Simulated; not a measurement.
# EuCo₂As₂: which moments are parallel?

EuCo₂As₂ (space group I4/mmm, No. 139). Collinear spins, PBE+U. Red arrows stand for moments up, blue ones for moments down; the arrows' direction in space is only a way to draw them. Other atoms are drawn small. Thin lines mark a cell that repeats in the calculation.

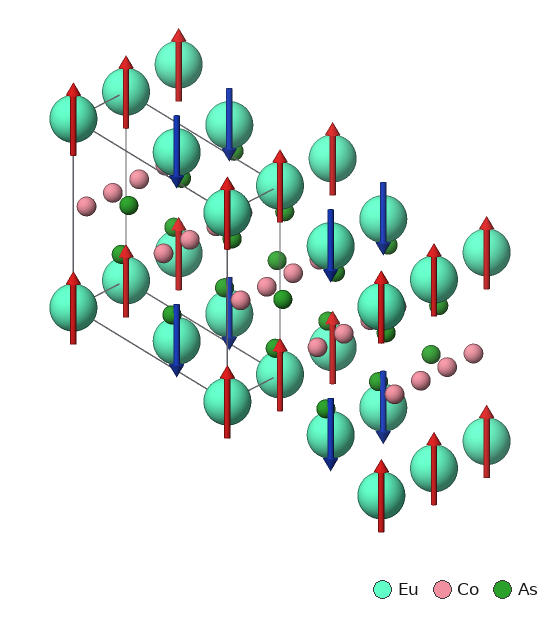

The Eu atoms carry 6.89 μB each, as the program attributes them to the atoms. Weaker moments, up to 0.54 μB on Co, have no arrow. Counted once each, as many moments point up as down, so the order is antiferromagnetic; the picture shows some atoms more than once. Seen from any one Eu atom, all four Eu at 4.02 Å are antiparallel; all four Eu at 5.69 Å are parallel; of the 8 Eu at 5.93 Å, 4 are parallel and 4 antiparallel. Whether this order is the lowest in energy takes runs of other orders to tell.

Run time: 81 s on 4 threads of Intel Xeon 6975P-C (Granite Rapids), shared host (SCF, PBE+U, spin-polarised, EuCo2As2, 10 atoms, k-mesh 12×12×6, cutoff 420 eV).
